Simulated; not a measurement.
**Al2O3 (corundum): the structure under pressure**

Aim: for Al2O3 (corundum), follow the structure under pressure.

Program: an electronic-structure code. Level of theory: DFT PBEsol, scalar-relativistic, plane waves, PAW. These are calculated values, not measurements.

**The experiment to reproduce.**

All values refer to the rhombohedral corundum phase, space group R-3c, with the cell in the hexagonal setting.

Single-crystal X-ray diffraction on undoped alumina gives a = 4.75999 ± 0.00003 Å and c = 12.99481 ± 0.00007 Å [1]. Zero-point motion alone lengthens these edges by roughly 0.3 % relative to a static lattice, far more than the quoted uncertainties.

Inelastic X-ray scattering at room temperature and atmospheric pressure gives sound velocities along c of 10.95 km/s (longitudinal) and 6.13 km/s (transverse) [6]. They were measured on a dry, annealed crystal with some residual stress, at an energy resolution of 3 meV [6].

Infrared reflectance of a bare r-plane substrate, fitted with oscillators, gives four Eu modes, with TO/LO pairs at 385/388, 440/481, 570/629 and 633/906 cm⁻¹ [9]. The splitting of the lowest pair is smaller than its fitted damping of 4 cm⁻¹ [9], so it is poorly resolved. In Raman scattering, the strongest line of a c-plane substrate lies at about 417.3 cm⁻¹, with the spectral resolution of 0.5 cm⁻¹ taken as the error [5].

Spectroscopic ellipsometry on m-plane sapphire at room temperature gives the high-frequency dielectric constants ε∞ = 3.068 for E ⊥ c and 3.042 for E ∥ c [2]. Millimetre-wave transmission through a c-cut disc gives an ordinary refractive index of 3.062 ± 0.002 between 33 and 190 GHz [8]. The numerical likeness is accidental: the index corresponds to a permittivity of about 9.4, which includes the lattice response.

Vacuum-ultraviolet reflectivity at room temperature, analysed by Kramers-Kronig and Argand methods, gives interband transitions in an HOC-grown crystal at 9.20, 11.60, 12.60, 18.40 and 21.80 eV for E ⊥ c, and at 9.0, 10.0, 12.80, 18.60 and 21.0 eV for E ∥ c [4]. In a Verneuil-grown crystal the first lies at 9.40 eV for E ⊥ c, and the third at 12.20 eV (E ⊥ c) and 12.0 eV (E ∥ c) [4]. The two crystals thus differ by 0.8 eV in the third transition for E ∥ c. The first structure, near the absorption edge, is probably excitonic and does not mark the gap itself. The source tentatively assigns the first three to oxygen 2p states [4].

Valence electron energy loss on a thin lamella of c-plane substrate gives a gap of 8.271 ± 0.016 eV, an average over pixels with its standard error, which the source considers close to that of relaxed material [7]. It is nevertheless low beside the usual optical gap of about 8.8 eV. The onset was fitted with an indirect-gap form [7], which tends to give a lower threshold than a direct-gap fit.

Differential scanning calorimetry on high-purity sapphire gives Cp = 78.58, 88.71 and 95.54 J/(mol K) at 300, 350 and 400 K [3]. These runs tested the calorimeter, and fall below the literature values quoted with them by up to about 1 % [3].

Magic-angle-spinning ²⁷Al NMR at 104.26 MHz on sol-gel powder calcined at 1100 °C puts the octahedral-site peak at 13 ppm, uncorrected for the quadrupolar shift [10]. The isotropic chemical shift is therefore a few ppm higher.

Sources

[1] "Standard Reference Material (SRM 1990) For Single Crystal Diffractometer Alignment" (2001, doi:10.6028/jres.106.058)
[2] "Anisotropic dielectric functions, band-to-band transitions, and critical points in {\alpha}-Ga2O3" (2021, arXiv:2101.06595)
[3] "Experimental Determination of the Standard Enthalpy of Formation of Trimellitic Acid and Its Prediction by Supervised Learning" (2024, doi:10.1021/acs.jpca.3c05235)
[4] "Optical Constants and Functions of Corundum Single Crystals in the Vacuum Ultraviolat Region" (1998, arXiv:cond-mat/9806352)
[5] "Effect of manganese incorporation on the excitonic recombination dynamics in monolayer MoS$_2$" (2022, arXiv:2201.06117)
[6] "Identification by Inelastic X-Ray scattering of bulk alteration of solid dynamics due to Liquid Wetting" (2024, arXiv:2409.14318)
[7] "Sub-nanometer mapping of strain-induced band structure variations in planar nanowire core-shell heterostructures" (2022, doi:10.1038/s41467-022-31778-3)
[8] "Broadband, millimeter-wave anti-reflective structures on sapphire ablated with femto-second laser" (2020, arXiv:2007.15262)
[9] "A Controllable and Highly Propagative Hybrid Surface Plasmon-Phonon Polariton in a CdZnO-based Two-Interface System" (2019, arXiv:1905.08660)
[10] "Towards High Surface Area α-Al2O3–Mn-Assisted Low Temperature Transformation" (2023, doi:10.3390/ma16083047)

Compared below:

“Effects of physical and chemical pressure on charge density wave transitions in LaAg1-xAuxSb2 single crystals”, 2022, arxiv:2211.11873 reports, for a powder of Al2O3: lattice constant a 4.7586 ± 0.0002 Å.

“New Sustainable Multilayered Membranes Based on ZrVTi for Hydrogen Purification”, 2022, pmc:9317777 reports, for a ceramic of Al2O3 at 300 K: lattice constant c 13.007 ± 0.001 Å.

The results are compared with them further down.

## Step 1: The structure to begin with

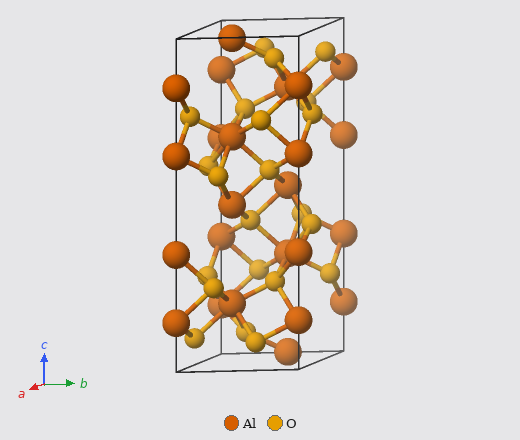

The starting structure, seen slightly off an axis (aluminium orange, oxygen amber). The cell drawn here is the conventional one.

Coordinates:

```
CELL_PARAMETERS angstrom
2.37950 1.37380 4.33033
-2.37950 1.37380 4.33033
0.00000 -2.74761 4.33033
ATOMIC_POSITIONS crystal
Al 0.35220 0.35220 0.35220
Al 0.64780 0.64780 0.64780
Al 0.14780 0.14780 0.14780
Al 0.85220 0.85220 0.85220
O 0.55630 0.94370 0.25000
O 0.44370 0.05630 0.75000
O 0.25000 0.55630 0.94370
O 0.75000 0.44370 0.05630
O 0.94370 0.25000 0.55630
O 0.05630 0.75000 0.44370
```

## Step 2: Cell and atoms relaxed at 0 GPa

The input, input.yaml:

```yaml
crystal:
  lattice:
    - [2.3795, 1.3738049655, 4.3303333333]
    - [-2.3795, 1.3738049655, 4.3303333333]
    - [0.0, -2.7476099311, 4.3303333333]
  atoms:
    - { symbol: Al, position: [0.3522, 0.3522, 0.3522] }
    - { symbol: Al, position: [0.6478, 0.6478, 0.6478] }
    - { symbol: Al, position: [0.1478, 0.1478, 0.1478] }
    - { symbol: Al, position: [0.8522, 0.8522, 0.8522] }
    - { symbol: O, position: [0.5563, 0.9437, 0.25] }
    - { symbol: O, position: [0.4437, 0.0563, 0.75] }
    - { symbol: O, position: [0.25, 0.5563, 0.9437] }
    - { symbol: O, position: [0.75, 0.4437, 0.0563] }
    - { symbol: O, position: [0.9437, 0.25, 0.5563] }
    - { symbol: O, position: [0.0563, 0.75, 0.4437] }
scf:
  occupations: { method: fixed }
output:
  forces: true
  stress: true
  eigenvalues: true
  write_density: true
  write_potential: true
  elf: true
  volumetric_format: npy
hamiltonian:
  xc: pbesol
basis:
  ecutwfc: 560
kpoints:
  mp_grid: { grid: [5, 5, 5] }
relax:
  f_tol: 0.001
  max_steps: 60
  cell: { stress_tol: 0.02, p_target: 0 }
```

Command:

```console
$ dft run input.yaml --threads 3 --pin off --max-ram 9216MiB --backend cpu --events-out ev --progress --plain --runs-dir out
```

The program printed:

```text
Warning: RAYON_NUM_THREADS=3 ignored (pool sized by the plan → 3); use --threads N
Engine: dft, x86_64-unknown-linux-gnu
Pseudopotentials: kind: paw
Pseudopotential: Al, paw, valence charge 3, recommended cutoff 420 eV (normal), Al.paw
Pseudopotential: O, paw, valence charge 6, recommended cutoff 420 eV (normal), O.paw
Functional definition: PBEsol
  exchange = pbesol_x
  correlation = pbesol_c
Crystal: 10 atoms, lattice volume = 84.934 Å³
Basis set: ecut = 560 eV, 2555 PW (Γ), exchange–correlation on 80×80×80 points (8 copies of the dense FFT grid, shifted against one another)
Bands: 34, of which v1, the nominal top of the filled ones, is band 24 counted from 1 (23 counted from 0)
Symmetry: 12 space group operations
Space group: R-3c (ITA 167), of the structure as read, at distance tolerance 4.4e-5 Å
k-points: 19 of 125
Non-local potential: Al, projectors of the file, l = 0: 2, l = 1: 2, l = 2: 1
Non-local potential: O, projectors of the file, l = 0: 2, l = 1: 2, l = 2: 1
PAW form: soft (Blöchl's): semilocal exchange-correlation on the pseudo side does not see the compensation charge
PAW frozen core: Al, regenerated for the run's functional, and the local potential with it (the file was generated under x = pbe(κ = 0.804, μ = 0.2195149727645171), c = pbe(β = 0.06672455060314922))
PAW frozen core: O, regenerated for the run's functional, and the local potential with it (the file was generated under x = pbe(κ = 0.804, μ = 0.2195149727645171), c = pbe(β = 0.06672455060314922))
PAW one-centre angular grid: Al, 110 points (default); XC on 64 Gauss nodes
PAW one-centre angular grid: O, 110 points (default); XC on 64 Gauss nodes
Initial density: superposition of atomic densities (neutral atoms: chi_scale 0, normalization atom), corrected by the library's trained network
Initial wavefunctions: pseudopotential atomic-orbital guess
Functional: x = pbesol(κ = 0.804, μ = 0.12345679012345678), c = pbesol(β = 0.046)
SCF iter   1: F=—  HF=-5478.929616 eV  |F-HF|=—  |Δ(HF+E_count)|=         —  Δρ=1.59e-2  dr2=1.64e-1  ethr=1.77e-3  ⟨swp⟩=5.2  Hψ=2606  notcnv=0  defer=136
preconditioner: auto → Resta (q_TF=auto, 2.481 Å⁻¹)  ε∞=3.6  [insulator: Δε(μ)=6.016 eV  Ē_g=17.393 eV  n_scr=20 (ndim 8)  ℏωp=27.9 eV  f_vac=0.000  ε∞_Penn≈3.6]
SCF iter   2: F=—  HF=-5478.880103 eV  |F-HF|=—  |Δ(HF+E_count)|=   4.95e-2  Δρ=2.30e-3  dr2=1.83e-3  ethr=3.42e-4  ⟨swp⟩=2.6  Hψ=1216  notcnv=0  defer=147
SCF iter   3: F=—  HF=-5478.880192 eV  |F-HF|=—  |Δ(HF+E_count)|=   8.91e-5  Δρ=1.22e-3  dr2=5.97e-4  ethr=3.80e-6  ⟨swp⟩=2.0  Hψ=707  notcnv=0  defer=152
SCF iter   4: F=—  HF=-5478.880230 eV  |F-HF|=—  |Δ(HF+E_count)|=   3.82e-5  Δρ=8.90e-5  dr2=5.55e-6  ethr=1.24e-6  ⟨swp⟩=2.7  Hψ=940  notcnv=0  defer=143
SCF iter   5: F=—  HF=-5478.880242 eV  |F-HF|=—  |Δ(HF+E_count)|=   1.16e-5  Δρ=1.88e-5  dr2=1.80e-7  ethr=1.16e-8  ⟨swp⟩=2.9  Hψ=1102  notcnv=0  defer=100
SCF iter   6: F=-5478.880242 eV  HF=-5478.880242 eV  |F-HF|=4.27e-9  |Δ(HF+E_count)|=   5.81e-8  Δρ=2.70e-6  dr2=7.66e-9  ethr=2.08e-10  ⟨swp⟩=16.6  Hψ=5375  notcnv=0
SCF 1 converged in 6 iterations: F = -5478.880242 eV  dr2 = 7.66e-9
relax step   1: F+E_penalty+E_count = -5478.88024179 eV  Δ(F+E_penalty+E_count) = +0.000e0 eV  max|allowed force component| = 4.854e-2 eV/Å  Δτ_max = 0.0000 Å  P = +1.981 GPa  Ω = 84.934 Å³  (6 SCF iters, dr2 threshold 1.00e-7 eV, accepted)
[... from here on, the SCF cycles and remarks between the steps are left out ...]
relax step   2: F+E_penalty+E_count = -5478.88327942 eV  Δ(F+E_penalty+E_count) = -3.038e-3 eV  max|allowed force component| = 3.582e-2 eV/Å  Δτ_max = 0.0005 Å  P = +1.141 GPa  Ω = 85.219 Å³  energy of the carried Pulay correction = -4.798e-5 eV  (4 SCF iters, dr2 threshold 1.00e-6 eV, accepted)
relax step   3: F+E_penalty+E_count = -5478.88488898 eV  Δ(F+E_penalty+E_count) = -1.610e-3 eV  max|allowed force component| = 1.455e-2 eV/Å  Δτ_max = 0.0016 Å  P = -0.021 GPa  Ω = 85.629 Å³  energy of the carried Pulay correction = -1.167e-4 eV  (4 SCF iters, dr2 threshold 1.00e-6 eV, accepted)
relax step   4: F+E_penalty+E_count = -5478.88491284 eV  Δ(F+E_penalty+E_count) = -2.385e-5 eV  max|allowed force component| = 7.573e-3 eV/Å  Δτ_max = 0.0003 Å  P = -0.018 GPa  Ω = 85.626 Å³  energy of the carried Pulay correction = -1.162e-4 eV  (3 SCF iters, dr2 threshold 4.66e-8 eV, accepted)
relax step   5: F+E_penalty+E_count = -5478.88492075 eV  Δ(F+E_penalty+E_count) = -7.911e-6 eV  max|allowed force component| = 1.805e-3 eV/Å  Δτ_max = 0.0006 Å  P = -0.005 GPa  Ω = 85.622 Å³  energy of the carried Pulay correction = -1.154e-4 eV  (4 SCF iters, dr2 threshold 3.58e-9 eV, accepted)
relax step   6: F+E_penalty+E_count = -5478.88492168 eV  Δ(F+E_penalty+E_count) = -9.308e-7 eV  max|allowed force component| = 2.293e-3 eV/Å  Δτ_max = 0.0002 Å  P = +0.007 GPa  Ω = 85.618 Å³  energy of the carried Pulay correction = -1.148e-4 eV  (5 SCF iters, dr2 threshold 2.04e-10 eV, accepted)
relax step   7: F+E_penalty+E_count = -5478.88492213 eV  Δ(F+E_penalty+E_count) = -4.540e-7 eV  max|allowed force component| = 7.177e-7 eV/Å  Δτ_max = 0.0001 Å  P = -0.000 GPa  Ω = 85.620 Å³  energy of the carried Pulay correction = -1.152e-4 eV  (4 SCF iters, dr2 threshold 3.29e-10 eV, accepted)
relax step   8: F+E_penalty+E_count = -5478.88501941 eV  Δ(F+E_penalty+E_count) = -9.727e-5 eV  max|allowed force component| = 2.408e-5 eV/Å  Δτ_max = 0.0000 Å  P = -0.001 GPa  Ω = 85.620 Å³  stress off target by 1.70e-3 GPa  SCF on the basis re-selected at this cell (its energy is not comparable with the rows above)  (4 SCF iters)
basis re-selected at this cell: Δ(F+E_penalty+E_count) = -9.727e-5 eV, ΔP = -0.001 GPa vs the last step (what re-selecting the basis moved, of the pressure what is left beyond the Pulay correction that the steps carried, after the strain that the cell walked since its last selection, with what the two solves' SCF thresholds leave and, on support functions, any second-order correction that the steps lacked; it is no measure of the basis error at this ecutwfc). This SCF's stress stands 1.70e-3 GPa from its target on what of the cell is left free (relax.cell.stress_tol is 2.00e-2 GPa) and its largest allowed force component is 2.41e-5 eV/Å (relax.f_tol is 1.00e-3 eV/Å): within both
SCF converged after 4 iterations
Free energy (F): -5478.885019 eV
Harris-Foulkes:  -5478.885019 eV  (|F-HF|=3.64e-12)
Internal energy: -5478.885019 eV  (E = F + TS)
E sigma→0 (E₀):  -5478.885019 eV
Fermi energy:    7.542519 eV
--- Per-component energies (eV) ---
  E_band       = 58.050724
  E_kinetic    = 1177.109054
  E_local      = -1978.643223  (includes V_loc(G=0)·N_el)
  E_nonlocal   = 327.400473
  E_hartree    = 728.884382
  E_xc         = -605.565509
  E_vxc        = -692.255631  (∫ρ·V_xc dr)
  E_paw        = -2737.058997  (= ΣΔE_a)
  E_vpaw       = -233.332587  (= ΣTr[D̂ρ^β])
  E_aug_tail   = 0.003771  (compensation charges beyond the density's cutoff)
  E_ewald      = -2391.303254
  E_core_change = 0.288284  (= ΣΔE_core)
  E_smearing   = -0.000000  (= −TS)
  E_closure    = 0.000000  (closes the sum)
  Σ components = -5478.885019   (vs F -5478.885019, Δ=0.00e0)
--- Forces (eV/Å), atoms counted from 1 ---
  atom   1  Al     0.00000000    -0.00000000     0.00001014
  atom   2  Al    -0.00000000     0.00000000    -0.00001014
  atom   3  Al     0.00000000     0.00000000    -0.00001014
  atom   4  Al    -0.00000000    -0.00000000     0.00001014
  atom   5  O      0.00002408     0.00000000     0.00000000
  atom   6  O     -0.00002408    -0.00000000    -0.00000000
  atom   7  O     -0.00001204     0.00002085     0.00000000
  atom   8  O      0.00001204    -0.00002085    -0.00000000
  atom   9  O     -0.00001204    -0.00002085    -0.00000000
  atom  10  O      0.00001204     0.00002085     0.00000000
  max |Σ_I F_I| component: 1.27e-17 eV/Å
--- Stress (GPa, compression-positive) ---
       -0.001699       0.000000      -0.000000
        0.000000      -0.001699      -0.000000
       -0.000000      -0.000000      -0.000907
  P = ⅓ Tr σ = -0.0014 GPa (-0.014 kbar)
--- Band table (eV; the first three rows and the last of 19) ---
  k-point 0: bands = ["-11.5890", "-9.2409", "-8.9623", "-8.9623", "-8.6429", "-8.6429", "0.6234", "1.6078", "1.9791", "1.9791", "3.0941", "3.1841", "3.1841", "4.2181", "4.6028", "6.1355", "6.1355", "6.2544", "6.2544", "7.0439", "7.0439", "7.5033", "7.5033", "7.5425", "13.5722", "16.4564", "18.1408", "18.8910", "18.8910", "18.9908", "19.6954", "19.6954", "19.7513", "20.9946"]
[... 3 lines left out ...]
--- Relaxed structure (7 steps of the walk, 7 accepted, 1 SCFs on fresh bases) ---
  F+E_penalty+E_count = -5478.88501941 eV   max|allowed force component| = 2.408e-5 eV/Å   (the final SCF, on the basis selected at the relaxed cell)
  cell:  # Å, volume = 85.6203 Å³
    - [2.386980619467737, 1.3781239031834216, 4.337989971534129]
    - [-2.386980619467737, 1.3781239031834216, 4.337989971534129]
    - [1.5134073262845478e-34, -2.7562478064169316, 4.337989971518217]
  atoms:
    - { symbol: Al, position: [0.3520795897785925, 0.3520795897785925, 0.3520795897785925] }
    - { symbol: Al, position: [0.6479204102214075, 0.6479204102214075, 0.6479204102214075] }
    - { symbol: Al, position: [0.14792041022140748, 0.14792041022140748, 0.14792041022140745] }
    - { symbol: Al, position: [0.8520795897785923, 0.8520795897785923, 0.8520795897785924] }
    - { symbol: O, position: [0.555858080157887, 0.9441419198421127, 0.2499999999999999] }
    - { symbol: O, position: [0.4441419198421128, 0.05585808015788707, 0.75] }
    - { symbol: O, position: [0.2499999999999999, 0.555858080157887, 0.9441419198421126] }
    - { symbol: O, position: [0.75, 0.44414191984211293, 0.05585808015788729] }
    - { symbol: O, position: [0.9441419198421128, 0.2500000000000001, 0.5558580801578871] }
    - { symbol: O, position: [0.05585808015788701, 0.7499999999999998, 0.44414191984211276] }
```

Run time: 14 s. Hardware: 3 threads of Intel Xeon Platinum 8259CL at 2.50GHz (Skylake/Cascade Lake), shared host; peak memory 0.52 GiB.

Step by step:

| step | energy from step 1 (eV/cell) | largest force component (eV/Å) | pressure (GPa) | volume (Å³) |
| --- | --- | --- | --- | --- |
| 1 | 0.0000 | 0.0485 | 1.98 | 84.93 |
| 2 | -0.0030 | 0.0358 | 1.14 | 85.22 |
| 3 | -0.0046 | 0.0146 | -0.02 | 85.63 |
| 4 | -0.0047 | 0.0076 | -0.02 | 85.63 |
| 5 | -0.0047 | 0.0018 | -0.01 | 85.62 |
| 6 | -0.0047 | 0.0023 | 0.01 | 85.62 |
| 7 | -0.0047 | 0.0000 | 0.00 | 85.62 |
| 8 | -0.0048 | 0.0000 | 0.00 | 85.62 |

Step 1 is the start. Step 8 repeats the geometry before it on a plane-wave basis chosen anew for that cell, so its energy need not be comparable with the rows above.

Lengths and angles in the start's conventional setting:

«Before» is this run's own start.

|  | before | after | change |
| --- | --- | --- | --- |
| a (Å) | 4.759 | 4.774 | +0.3 % |
| b (Å) | 4.759 | 4.774 | +0.3 % |
| c (Å) | 12.991 | 13.014 | +0.2 % |
| volume (Å³/atom) | 8.49 | 8.56 | +0.8 % |
| shortest distance (Å) | 1.854 | 1.861 | +0.4 % |
| space group (0.01 Å) | R-3c | R-3c | same |

Forces and stress were held to the start's 12 operations: a distortion of lower symmetry was not tested.

Axes a, b and c in the maps are those of this run's conventional cell (a, b, c = 4.774, 4.774, 13.014 Å).

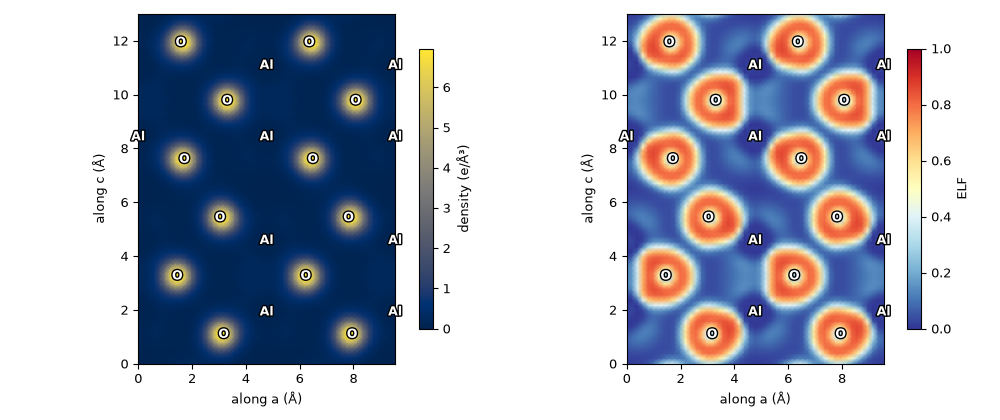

Density (left) and ELF (right) in a lattice plane of the grid's cell (edges 4.77 and 13.01 Å, at 0.000 of the third edge), which holds Al and O. Only atoms in the plane are labelled. Both are smooth fields of the valence electrons: close to the nuclei they are not physical.

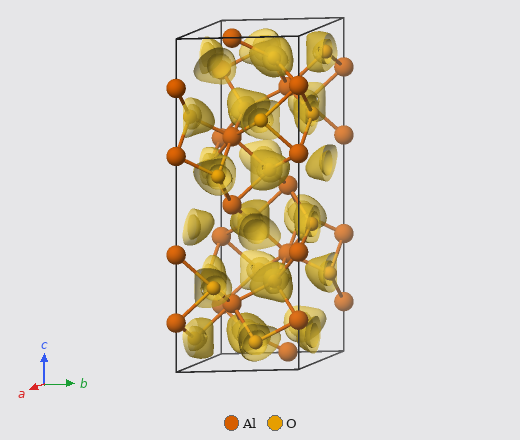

Surface of ELF = 0.79, drawn in one cell.

Maxima of ELF outside the ion cores: 0.86 on the O–Al line, 0.7 Å from O; 0.85 in the shell around O, 0.6 Å from O.

[end of part 1 of 3]
